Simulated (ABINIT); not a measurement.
# CaS (Oldhamite): G0W0 in ABINIT against the exchange cutoff, part 2 of 2

How does the gap of CaS (Oldhamite) converge in the exchange cutoff?

ABINIT 10.8.3; LDA and many-body steps on it, plane waves. Known limits of the many-body steps: not at the basis limit; coarse k mesh.

So far. Step 2 (Screening, 4×4×4 mesh, 34 bands, screening to 106.1 eV): Local fields lower ε∞ by 14 %. On a Γ-centred mesh this coarse the value itself is usually too large, while a short band sum pulls it down.

The database entry behind the starting cell differs from later determinations by our own check (0.1 to 0.3 % short, probably kX units), so it need not match the best structure at ambient conditions.

## Step 5: 12 Ha

Level of this step: G0W0 on LDA, plane waves, norm-conserving pseudopotentials (ABINIT).

The self-energy is evaluated for the states that the input lists, and the levels follow from it, in one-shot runs by the linearised quasiparticle equation.

Contents of run.abi:

```
acell 3*1.0 Angstrom
rprim 
  -0.000000000000 2.843000000000 2.843000000000
  2.843000000000 -0.000000000000 2.843000000000
  2.843000000000 2.843000000000 -0.000000000000
ntypat 2
znucl 20 16
natom 2
typat 1 2
xred 
  0.000000000000 0.000000000000 0.000000000000
  0.500000000000 0.500000000000 0.500000000000
pp_dirpath "pseudos"
pseudos "Ca.upf, S.upf"
ecut 30
ngkpt 4 4 4
nshiftk 1
shiftk 0 0 0
kptopt 1
chksymbreak 0
istwfk *1
occopt 1
irdwfk 1
optdriver 4
nband 34
gwcalctyp 0
ecutsigx 12
symsigma 1
nkptgw 2
kptgw 
  0.0000000000 0.0000000000 0.0000000000
  0.5000000000 0.5000000000 0.0000000000
bdgw 
  6 12
  7 10
ecuteps 3.9
irdscr 1
ppmodel 1
indata_prefix "in"
outdata_prefix "out"
tmpdata_prefix "tmp"
```

Command:

```console
$ OMP_NUM_THREADS=1 mpirun -n 4 abinit run.abi > log
```

The program printed:

```text
.Version 10.8.3 of ABINIT. v10.8.2 released Aug 2026.

 Symmetries : space group Fm -3 m (#225); Bravais cF (face-center cubic)
[... echo of the input left out ...]
== DATASET  1 ==================================================================
-   mpi_nproc: 4, omp_nthreads: 1 (-1 if OMP is not activated)

--- !DatasetInfo
iteration_state: {dtset: 1, }
dimensions: {natom: 2, nkpt: 8, mband: 34, nsppol: 1, nspinor: 1, nspden: 1, mpw: 2468, }
cutoff_energies: {ecut:  30.0, pawecutdg:  -1.0, }
[...]
Band     E0 <VxcDFT>   SigX SigC(E0)      Z dSigC/dE  Sig(E)    E-E0       E
[...]
9   6.144 -10.499  -5.383  -3.297   0.820  -0.219  -9.007   1.492   7.636
       10   9.468 -15.088  -7.986  -3.810   0.806  -0.240 -12.433   2.655  12.123

== END DATASET(S) ==============================================================
================================================================================

 -outvars: echo values of variables after computation  --------
           etotal      0.0000000000E+00
            nband          34
             nkpt           8
          spgroup         225
 [... the other variables as echoed above ...]

 Calculation completed.
```

Run time: 5.3 s. Hardware: 4 MPI ranks of Arm Neoverse N1, shared host; peak memory 0.3 GiB; 19 s of CPU time.

Numbers from this step:

```
G0W0 gap on the points computed              : 4.164 eV
starting gap on the mesh                     : 2.141 eV
k of the valence top                         : 0, 0, 0
k of the conduction bottom                   : 0.5, 0.5, 0
least direct G0W0 gap on the computed points : 5.085 eV
```

The gap on the mesh goes from 2.14 eV to 4.16 eV, a correction of +2.02 eV.

## Step 6: 21 Ha

Changes to run.abi since step 5:

```diff
@@ -26,3 +26,3 @@
 gwcalctyp 0
-ecutsigx 12
+ecutsigx 21
 symsigma 1
```

The program printed:

```text
.Version 10.8.3 of ABINIT. v10.8.2 released Aug 2026.

 Symmetries : space group Fm -3 m (#225); Bravais cF (face-center cubic)
[... echo of the input left out ...]
== DATASET  1 ==================================================================
-   mpi_nproc: 4, omp_nthreads: 1 (-1 if OMP is not activated)

--- !DatasetInfo
iteration_state: {dtset: 1, }
dimensions: {natom: 2, nkpt: 8, mband: 34, nsppol: 1, nspinor: 1, nspden: 1, mpw: 2468, }
cutoff_energies: {ecut:  30.0, pawecutdg:  -1.0, }
[...]
Band     E0 <VxcDFT>   SigX SigC(E0)      Z dSigC/dE  Sig(E)    E-E0       E
[...]
9   6.144 -10.499  -5.424  -3.297   0.820  -0.219  -9.041   1.458   7.602
       10   9.468 -15.088  -8.100  -3.810   0.806  -0.240 -12.525   2.563  12.031

== END DATASET(S) ==============================================================
================================================================================

 -outvars: echo values of variables after computation  --------
           etotal      0.0000000000E+00
            nband          34
             nkpt           8
          spgroup         225
 [... the other variables as echoed above ...]

 Calculation completed.
```

Wall time 5.5 s (4 MPI ranks); peak memory 0.36 GiB.

This step gave:

| Property | Result |
| --- | --- |
| G0W0 gap on the points computed | 4.133 eV |
| starting gap on the mesh | 2.141 eV |
| k of the valence top | 0, 0, 0 |
| k of the conduction bottom | 0.5, 0.5, 0 |
| least direct G0W0 gap on the computed points | 5.056 eV |

Against the run before, the gap moves by −0.031 eV.

## Step 7: 30 Ha

Changes to run.abi since step 6:

```diff
@@ -26,3 +26,3 @@
 gwcalctyp 0
-ecutsigx 21
+ecutsigx 30
 symsigma 1
```

The program printed:

```text
.Version 10.8.3 of ABINIT. v10.8.2 released Aug 2026.

 Symmetries : space group Fm -3 m (#225); Bravais cF (face-center cubic)
[... echo of the input left out ...]
== DATASET  1 ==================================================================
-   mpi_nproc: 4, omp_nthreads: 1 (-1 if OMP is not activated)

--- !DatasetInfo
iteration_state: {dtset: 1, }
dimensions: {natom: 2, nkpt: 8, mband: 34, nsppol: 1, nspinor: 1, nspden: 1, mpw: 2468, }
cutoff_energies: {ecut:  30.0, pawecutdg:  -1.0, }
[...]
Band     E0 <VxcDFT>   SigX SigC(E0)      Z dSigC/dE  Sig(E)    E-E0       E
[...]
9   6.144 -10.499  -5.428  -3.297   0.820  -0.219  -9.044   1.455   7.599
       10   9.468 -15.088  -8.111  -3.810   0.806  -0.240 -12.534   2.554  12.022

== END DATASET(S) ==============================================================
================================================================================

 -outvars: echo values of variables after computation  --------
           etotal      0.0000000000E+00
            nband          34
             nkpt           8
          spgroup         225
 [... the other variables as echoed above ...]

 Calculation completed.
```

The job ended after 5.6 s (4 MPI ranks; peak memory 0.29 GiB).

This step gave:

| Item | Value |
| --- | --- |
| G0W0 gap on the points computed | 4.130 eV |
| starting gap on the mesh | 2.141 eV |
| k of the valence top | 0, 0, 0 |
| k of the conduction bottom | 0.5, 0.5, 0 |
| least direct G0W0 gap on the computed points | 5.053 eV |

Against the run before, the gap moves by −0.003 eV.

## Step 8: Side by side

Times are wall times on 4 MPI ranks of Arm Neoverse N1, shared host, good to a factor of about two. A run's time includes the screening step that it read.

| run | mesh | bands | screening cutoff (eV) | DFT gap (eV) | gap on the mesh (eV) | direct (eV) | ε∞ used | time |
| --- | --- | --- | --- | --- | --- | --- | --- | --- |
| 3 Ha | 4×4×4 | 34 | 106.1 | 2.141 | 4.412 | 5.318 | 5.43 | 16 s |
| 6 Ha | 4×4×4 | 34 | 106.1 | 2.141 | 4.303 | 5.206 | 5.43 | 17 s |
| 12 Ha | 4×4×4 | 34 | 106.1 | 2.141 | 4.164 | 5.085 | 5.43 | 17 s |
| 21 Ha | 4×4×4 | 34 | 106.1 | 2.141 | 4.133 | 5.056 | 5.43 | 17 s |
| 30 Ha | 4×4×4 | 34 | 106.1 | 2.141 | 4.130 | 5.053 | 5.43 | 17 s |

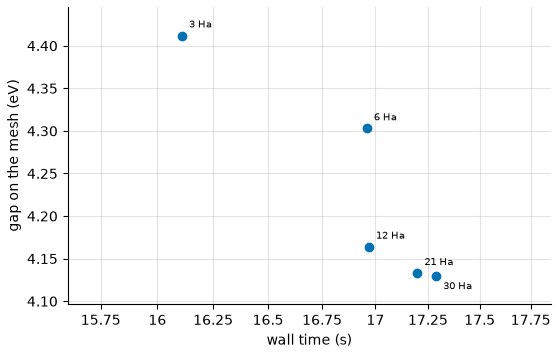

Result against wall time.

## Step 9: Results

| Item | Value |
| --- | --- |
| 3 Ha | 4.412 eV |
| 6 Ha | 4.303 eV |
| 12 Ha | 4.164 eV |
| 21 Ha | 4.133 eV |
| 30 Ha | 4.130 eV |
| known limits | not at the basis limit; coarse k mesh |

The setting moved: exchange cutoff. From 3 Ha to 30 Ha the gap moves by −0.28 eV. It holds to 0.03 eV from 21 Ha on. Bands and screening cutoff are coupled, so a series along one setting does not show full convergence. Below the screening cutoff the correlation part is cut too. Bands and cutoff are finite, so the gap is not at the basis limit. The miss can reach some tenths of an eV and take either sign; the mesh is an error of its own. In the G0W0 runs levels were corrected at 2 k points alone, so a gap called «on the mesh» is the least over those, and an edge elsewhere would be missed. The 4×4×4 mesh is coarse for this cell, which bears on the long-range parts of exchange and screening.

[Paths, hosts, dates, memory and timing lines, banners, echoed tables and standing remarks are left out of the program output.]

[Logs are printed without paths, hosts, clocks, repeated set-up lines and the standing remarks that a program may print on its own settings, such as how far it seeks lower states.]

[Runs of the session that timed out or met a known fault of the program may be left out.]

[Hosts, paths, dates, database ids (printed as entryN), source tags and the programs' standing remarks are cut or masked in the printed files.]

[G0W0 gaps are taken among the corrected bands and points alone; a level outside them can change the order at an edge.]

[Where the unnamed code stands beside ABINIT at settings called matched, ABINIT's density can come from a denser mesh and the files from another edition; pairs whose starting gaps differed by over 0.03 eV were left out, so agreement reads better than it is.]
